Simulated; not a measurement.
**SiNH4Cl3: nudged elastic band**

- system: SiNH4Cl3
- method: RKS PBE0-D4/def2-SVP

Figures and captions count atoms from 1; the log counts them from 0 in places.

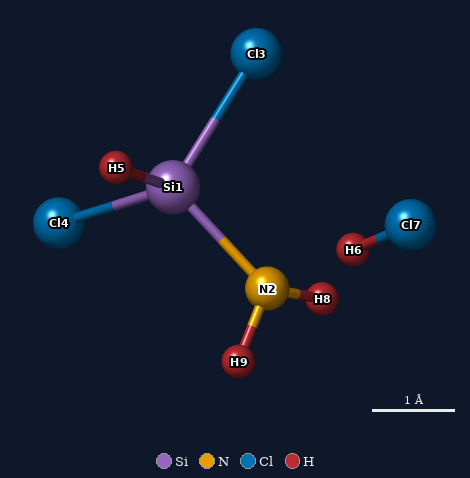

Figure 1. The starting structure (ball-and-stick view, seen at a tilt; atoms are numbered from 1 in the order of the input). Bond lengths as drawn: Cl–H 1.31 Å, Cl–Si 2.03 to 2.05 Å, H–N 1.01 Å, H–Si 1.47 Å and N–Si 1.72 Å.

Results in brief:

```json
{"quantity": "outcome", "value": "converged"}
{"quantity": "highest image above the start", "value": "0.396 eV"}
{"quantity": "highest image above the end", "value": "0.811 eV"}
{"quantity": "dipole moment (one image of the band)", "value": "5.07 D"}
{"quantity": "hardware", "value": "8 threads of Arm Neoverse V1, 23 GiB of memory available, shared host"}
{"quantity": "wall time", "value": "2.4 min (CPU time 16 min)"}
{"quantity": "peak memory", "value": "0.51 GiB"}
```

Input:
```yaml
crystal:
  periodic: [false, false, false]
  atoms:
    - {symbol: Si, position_ang: [-0.852863, -0.663663, 0.218720]}
    - {symbol: N, position_ang: [0.749658, -0.049397, 0.334385]}
    - {symbol: Cl, position_ang: [-1.101313, -1.270145, -1.703399]}
    - {symbol: Cl, position_ang: [-1.205278, -2.251420, 1.459446]}
    - {symbol: H, position_ang: [-1.807099, 0.398163, 0.570647]}
    - {symbol: H, position_ang: [0.822952, 1.518912, -0.692082]}
    - {symbol: Cl, position_ang: [0.868887, 2.645111, -1.364713]}
    - {symbol: H, position_ang: [1.484701, -0.618891, -0.065330]}
    - {symbol: H, position_ang: [1.040356, 0.291231, 1.242427]}
basis:
  gaussian: {orbitals: def2-SVP}
hamiltonian: {xc: pbe0, dispersion: d4}
neb:
  images: 7
  climbing: true
  max_iterations: 60
  initial_path: idpp
  f_tol: 0.02
  final_atoms:
    - {symbol: Si, position_ang: [-0.921465, 0.064419, -0.104503]}
    - {symbol: N, position_ang: [1.109978, -0.077609, 0.125894]}
    - {symbol: Cl, position_ang: [-0.590647, -1.007810, -1.878929]}
    - {symbol: Cl, position_ang: [-0.996317, -0.976019, 1.717479]}
    - {symbol: H, position_ang: [-2.386039, 0.166816, -0.270603]}
    - {symbol: H, position_ang: [1.579075, 0.367221, -0.657258]}
    - {symbol: Cl, position_ang: [-0.574588, 2.134908, -0.083670]}
    - {symbol: H, position_ang: [1.386305, -1.053980, 0.165824]}
    - {symbol: H, position_ang: [1.393700, 0.381954, 0.985868]}
```

Launch command:
```bash
dft run in.yaml --threads 8 --pin off --events-out ev --progress --plain --max-ram 19148MiB
```

The program's output:
```
Functional definition: PBE0
  name "PBE0"
  cite "Adamo & Barone, J. Chem. Phys. 110, 6158 (1999) doi:10.1063/1.478522"
  cite "Perdew, Burke & Ernzerhof, Phys. Rev. Lett. 77, 3865 (1996) doi:10.1103/PhysRevLett.77.3865"
  parent pbe
  parameter a = 0.25
  parameter kappa = 0.804
  parameter beta = 0.06672455060314922
  exchange = (1 - a)*pbe_x(kappa = kappa, mu = beta*pi^2/3) + a*exact_x
  correlation = pbe_c(beta = beta)
1064 factors; integrals over basis functions are off by at most 3.8e-4 eV
mean field evaluation 1: about -46967.7058 eV, gradient 4.6e1 eV
mean field evaluation 2: about -46963.7259 eV, gradient 6.1e1 eV
mean field evaluation 4: about -46971.8433 eV, gradient 1.7e0 eV
mean field evaluation 8: about -46971.8614 eV, gradient 8.9e-2 eV
mean field evaluation 16: about -46971.8614 eV, gradient 3.2e-5 eV
mean field -46971.86143189 eV, -1726.1840689506 hartree, gradient 3.2e-5 eV, S^2 0.000000; 0 other end points of the search recorded, 0 dependent functions left out
the calculation of the forces begins
reference -46971.86145591 eV, -1726.1840698336 hartree; 38, 38 occupied and 68, 68 virtual orbitals, 1064 factors
1064 factors; integrals over basis functions are off by at most 9.9e-4 eV
mean field -46972.23791258 eV, -1726.1979043609 hartree, gradient 8.6e-6 eV, S^2 0.000000; 0 other end points of the search recorded, 0 dependent functions left out
[... from here on the field's lines of each further geometry are left out, up to the last ...]
WARN: NEB end point (image 0): max|allowed force component| = 3.108e-1 eV/Å (the criterion of neb.relax_end_points is 1.000e-2). That is over neb.f_tol: it is no minimum, so the barrier can be far off. Relax it first
WARN: NEB end point (image 8): max|allowed force component| = 2.802e-1 eV/Å (the criterion of neb.relax_end_points is 1.000e-2). That is over neb.f_tol: it is no minimum, so the barrier can be far off. Relax it first
NEB iter   1: max|band force component| = 3.633e0 eV/Å  barrier→ = 2.0214 eV  barrier← = 2.4362 eV  Δτ_max = 0.2000 Å  (231 SCF iters)
NEB iter   2: max|band force component| = 1.907e0 eV/Å  barrier→ = 0.9210 eV  barrier← = 1.3359 eV  Δτ_max = 0.2000 Å  (195 SCF iters)
NEB iter   3: max|band force component| = 5.375e0 eV/Å  barrier→ = 0.7863 eV  barrier← = 1.2012 eV  Δτ_max = 0.1003 Å  (197 SCF iters)
NEB iter   4: max|band force component| = 1.031e0 eV/Å  barrier→ = 0.6274 eV  barrier← = 1.0423 eV  Δτ_max = 0.1889 Å  (191 SCF iters)
NEB iter   5: max|band force component| = 7.197e-1 eV/Å  barrier→ = 0.5172 eV  barrier← = 0.9321 eV  Δτ_max = 0.2000 Å  (190 SCF iters)
NEB iter   6: max|band force component| = 8.274e-1 eV/Å  barrier→ = 0.4068 eV  barrier← = 0.8217 eV  Δτ_max = 0.1003 Å  (192 SCF iters)
NEB iter   7: max|band force component| = 6.451e-1 eV/Å  barrier→ = 0.4352 eV  barrier← = 0.8501 eV  Δτ_max = 0.1003 Å  (190 SCF iters)
NEB iter   8: max|band force component| = 3.998e-1 eV/Å  barrier→ = 0.4504 eV  barrier← = 0.8652 eV  CI = image 3  Δτ_max = 0.1332 Å  (189 SCF iters)
NEB iter   9: max|band force component| = 2.195e-1 eV/Å  barrier→ = 0.4168 eV  barrier← = 0.8317 eV  CI = image 3  Δτ_max = 0.1948 Å  (188 SCF iters)
NEB iter  10: max|band force component| = 3.832e-1 eV/Å  barrier→ = 0.4006 eV  barrier← = 0.8155 eV  CI = image 3  Δτ_max = 0.0676 Å  (190 SCF iters)
NEB iter  11: max|band force component| = 4.522e-1 eV/Å  barrier→ = 0.4060 eV  barrier← = 0.8209 eV  CI = image 3  Δτ_max = 0.0595 Å  (184 SCF iters)
NEB iter  12: max|band force component| = 1.388e-1 eV/Å  barrier→ = 0.3979 eV  barrier← = 0.8127 eV  CI = image 3  Δτ_max = 0.0302 Å  (188 SCF iters)
NEB iter  13: max|band force component| = 5.189e-2 eV/Å  barrier→ = 0.3969 eV  barrier← = 0.8117 eV  CI = image 3  Δτ_max = 0.0121 Å  (182 SCF iters)
NEB iter  14: max|band force component| = 2.984e-2 eV/Å  barrier→ = 0.3964 eV  barrier← = 0.8113 eV  CI = image 3  Δτ_max = 0.0135 Å  (153 SCF iters)
NEB iter  15: max|band force component| = 2.145e-2 eV/Å  barrier→ = 0.3960 eV  barrier← = 0.8109 eV  CI = image 3  Δτ_max = 0.0143 Å  (160 SCF iters)
the calculation of the forces begins
reference -46971.45814589 eV, -1726.1692484635 hartree; 38, 38 occupied and 68, 68 virtual orbitals, 1067 factors
these checks for a lower state are left out or cut short: stability, starts, cluster_reference, orbital_swaps, neighbouring_geometries, increment
1066 factors; integrals over basis functions are off by at most 1.1e-3 eV
mean field -46971.62934465 eV, -1726.1755399019 hartree, gradient 2.8e-6 eV, S^2 0.000000; 0 other end points of the search recorded, 0 dependent functions left out
the calculation of the forces begins
reference -46971.62936688 eV, -1726.1755407191 hartree; 38, 38 occupied and 68, 68 virtual orbitals, 1066 factors
NEB iter  16: max|band force component| = 1.627e-2 eV/Å  barrier→ = 0.3958 eV  barrier← = 0.8107 eV  CI = image 3  CI's point: of a kind that is not told: the force calls were inconclusive, a negative curvature could not be distinguished from the path's own, the only one lies far off the path, or fixed occupations may fill a level only in part  Δτ_max = 0.0000 Å  (1011 SCF iters)
```

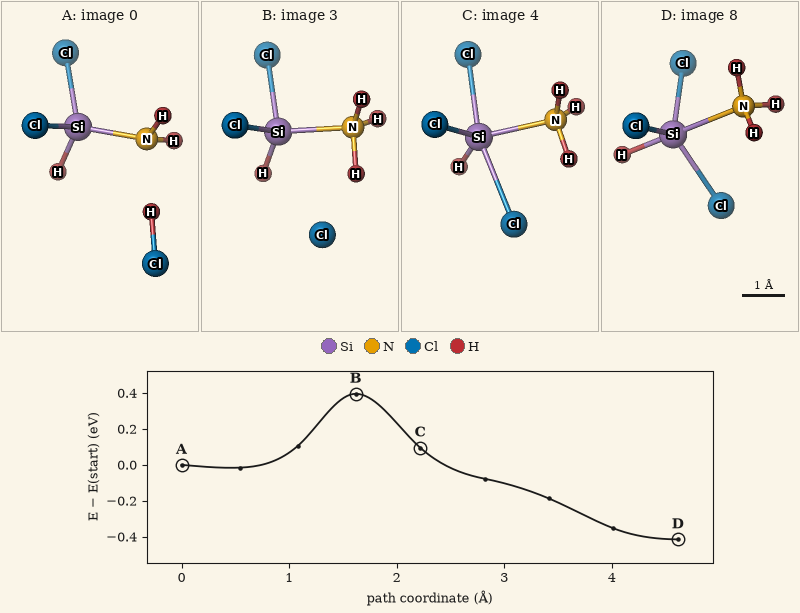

Figure 2. Images of the last band (counted from 0; ball-and-stick, seen at a tilt) above the energy along the path; the line is a cubic interpolation that uses the forces. The highest image is number 3, 0.396 eV above the start and 0.811 eV above the end (the climbing image); the end lies 0.415 eV below the start. The path is 4.61 Å long. The band converged in 16 iterations. The end points carry forces over 0.1 eV/Å, so they aren't fully relaxed minima and the barriers are approximate.

```
Total energy: -46971.69212305 eV, -1726.1778469656 hartree
Atom 0 at    -0.858625    -0.232933     0.024351 Å, force     0.000407    -0.002158     0.002156 eV/Å
Atom 1 at     0.951326    -0.063580     0.309503 Å, force    -0.002889     0.012512     0.014946 eV/Å
Atom 2 at    -1.120563    -1.040363    -1.824251 Å, force     0.002512     0.002784     0.002425 eV/Å
Atom 3 at    -1.290165    -1.771161     1.361034 Å, force     0.000701     0.000559     0.003089 eV/Å
Atom 4 at    -1.669893     0.899714     0.476548 Å, force    -0.001769    -0.000033    -0.006677 eV/Å
Atom 5 at     1.048178     0.912380    -0.325178 Å, force     0.002484    -0.005578    -0.005938 eV/Å
Atom 6 at     0.244916     2.072807    -1.245947 Å, force    -0.000016    -0.002601     0.001431 eV/Å
Atom 7 at     1.489386    -0.847694    -0.066884 Å, force    -0.001215     0.003576    -0.012322 eV/Å
Atom 8 at     1.205440     0.070729     1.290926 Å, force    -0.000213    -0.009060     0.000891 eV/Å
Dipole moment:     0.468041    -0.652072     0.684155 e Å
```

The last band as extended XYZ (Å, eV, eV/Å):
```
9
Properties=species:S:1:pos:R:3:forces:R:3 image=0 energy=-46972.08790
Si   -0.8529   -0.6637    0.2187   -0.2579   0.1682   0.0324
N     0.7497   -0.0494    0.3344    0.0533   0.1422  -0.0969
Cl   -1.1013   -1.2701   -1.7034   -0.0170  -0.1089  -0.3108
Cl   -1.2053   -2.2514    1.4594   -0.0258  -0.2570   0.1909
H    -1.8071    0.3982    0.5706   -0.0789   0.1080   0.0410
H     0.8230    1.5189   -0.6921    0.0334  -0.0759   0.0522
Cl    0.8689    2.6451   -1.3647   -0.0283   0.0561  -0.0375
H     1.4847   -0.6189   -0.0653    0.2230  -0.1498  -0.1157
H     1.0404    0.2912    1.2424    0.0981   0.1169   0.2444
9
Properties=species:S:1:pos:R:3:forces:R:3 image=1 energy=-46972.10317
Si   -0.8355   -0.5585    0.1800   -0.0026  -0.0043   0.0024
N     0.8388   -0.1286    0.3484   -0.0012  -0.0043   0.0008
Cl   -1.0510   -1.2164   -1.7443   -0.0024  -0.0051   0.0028
Cl   -1.3938   -2.0722    1.4625   -0.0023  -0.0051   0.0031
H    -1.6829    0.6162    0.4624   -0.0016  -0.0063   0.0023
H     0.8643    1.4342   -0.6345   -0.0005   0.0052  -0.0062
Cl    0.5968    2.5435   -1.2975    0.0144   0.0149  -0.0023
H     1.5137   -0.7777   -0.0518   -0.0003   0.0030  -0.0016
H     1.1496    0.1595    1.2748   -0.0033   0.0023  -0.0012
9
Properties=species:S:1:pos:R:3:forces:R:3 image=2 energy=-46971.98281
Si   -0.8244   -0.4055    0.1266    0.0425  -0.1537   0.1143
N     0.8978   -0.1203    0.3513   -0.0715  -0.0979   0.0457
Cl   -1.0653   -1.0669   -1.7907    0.0136  -0.0026   0.0516
Cl   -1.3875   -1.9057    1.4176   -0.1360  -0.1102   0.0727
H    -1.6212    0.7959    0.4433    0.0749  -0.0671  -0.0210
H     0.9095    1.2195   -0.5277   -0.1240   0.3008  -0.2242
Cl    0.3941    2.2365   -1.2828    0.1989   0.1700  -0.0447
H     1.5092   -0.8323   -0.0459   -0.0014  -0.0193   0.0026
H     1.1879    0.0787    1.3083    0.0031  -0.0202   0.0028
9
Properties=species:S:1:pos:R:3:forces:R:3 image=3 energy=-46971.69210
Si   -0.8586   -0.2329    0.0244    0.0004  -0.0022   0.0022
N     0.9513   -0.0636    0.3095   -0.0029   0.0125   0.0149
Cl   -1.1206   -1.0404   -1.8243    0.0025   0.0028   0.0024
Cl   -1.2902   -1.7712    1.3610    0.0007   0.0006   0.0031
H    -1.6699    0.8997    0.4765   -0.0018   0.0000  -0.0067
H     1.0482    0.9124   -0.3252    0.0025  -0.0056  -0.0059
Cl    0.2449    2.0728   -1.2459    0.0000  -0.0026   0.0014
H     1.4894   -0.8477   -0.0669   -0.0012   0.0036  -0.0123
H     1.2054    0.0707    1.2909   -0.0002  -0.0091   0.0009
9
Properties=species:S:1:pos:R:3:forces:R:3 image=4 energy=-46971.99159
Si   -0.8453    0.0157   -0.0962    0.0167   0.2529  -0.1359
N     1.0233   -0.0770    0.2957    0.0757   0.0076   0.0149
Cl   -1.2043   -0.9968   -1.8482   -0.0218  -0.0070  -0.0399
Cl   -1.1834   -1.6304    1.2726    0.1290   0.1550  -0.1024
H    -1.7697    0.9314    0.5835   -0.1506  -0.0002   0.0559
H     1.3358    0.7707   -0.2225    0.3089  -0.1332   0.1196
Cl   -0.0319    1.9361   -1.2024   -0.3284  -0.1587   0.0139
H     1.4460   -0.9305   -0.0777   -0.0243  -0.0594   0.0373
H     1.2296   -0.0193    1.2952   -0.0053  -0.0570   0.0365
9
Properties=species:S:1:pos:R:3:forces:R:3 image=5 energy=-46972.16478
Si   -0.8595    0.1594   -0.0960   -0.0111   0.0200   0.0031
N     1.0692   -0.1286    0.2154    0.0131  -0.0071  -0.0073
Cl   -1.1931   -0.8968   -1.8406    0.0191   0.0030   0.0033
Cl   -1.0493   -1.4836    1.3373    0.0282   0.0432   0.0109
H    -1.9978    0.8670    0.5286   -0.0654  -0.0287  -0.0246
H     1.5993    0.5766   -0.3059    0.0551  -0.0357  -0.0195
Cl   -0.1626    2.0516   -0.9706   -0.0213   0.0284   0.0376
H     1.3128   -1.0771   -0.0825   -0.0212  -0.0237   0.0077
H     1.2810   -0.0686    1.2146    0.0036   0.0005  -0.0111
9
Properties=species:S:1:pos:R:3:forces:R:3 image=6 energy=-46972.27488
Si   -0.8849    0.2100   -0.0443   -0.0192   0.0152   0.0148
N     1.0883   -0.2051    0.1187    0.0158  -0.0138  -0.0235
Cl   -1.1312   -0.8205   -1.8270    0.0522   0.0020   0.0028
Cl   -1.0117   -1.2973    1.5018    0.0158   0.0863   0.0728
H    -2.1843    0.7928    0.3653   -0.0947  -0.0478  -0.0962
H     1.6366    0.4404   -0.4551    0.0131  -0.0504  -0.0587
Cl   -0.1419    2.1638   -0.6054    0.0005   0.0343   0.1343
H     1.2596   -1.1760   -0.1512   -0.0072  -0.0287  -0.0105
H     1.3695   -0.1082    1.0974    0.0238   0.0029  -0.0358
9
Properties=species:S:1:pos:R:3:forces:R:3 image=7 energy=-46972.44078
Si   -0.9098    0.2447   -0.0058   -0.0166   0.0086   0.0109
N     1.0910   -0.2725    0.0311    0.0074  -0.0166  -0.0227
Cl   -1.0664   -0.7574   -1.8339    0.0474  -0.0004  -0.0042
Cl   -0.9862   -1.0780    1.6649    0.0099   0.0985   0.0694
H    -2.3005    0.7258    0.1885   -0.0596  -0.0470  -0.0967
H     1.6292    0.3150   -0.6088   -0.0033  -0.0441  -0.0580
Cl   -0.1171    2.2138   -0.2046   -0.0038   0.0142   0.1483
H     1.2126   -1.2575   -0.2108   -0.0054  -0.0231  -0.0093
H     1.4473   -0.1340    0.9793    0.0241   0.0099  -0.0376
9
Properties=species:S:1:pos:R:3:forces:R:3 image=8 energy=-46972.50276
Si   -0.8890    0.2701    0.0287   -0.2486   0.0754   0.0080
N     1.0709   -0.3254   -0.0345   -0.1621   0.0493   0.0053
Cl   -1.0124   -0.6327   -1.8627    0.0428  -0.1307  -0.2387
Cl   -0.9884   -0.9366    1.7438    0.0458  -0.1688   0.2128
H    -2.3020    0.6995    0.0743   -0.1804   0.0548   0.0058
H     1.5359    0.0983   -0.8317    0.1505   0.1066  -0.2157
Cl   -0.0847    2.2030    0.1862    0.1591   0.2243   0.0178
H     1.1229   -1.3360   -0.1199    0.0394  -0.2802  -0.0238
H     1.5468   -0.0403    0.8160    0.1536   0.0692   0.2285
```
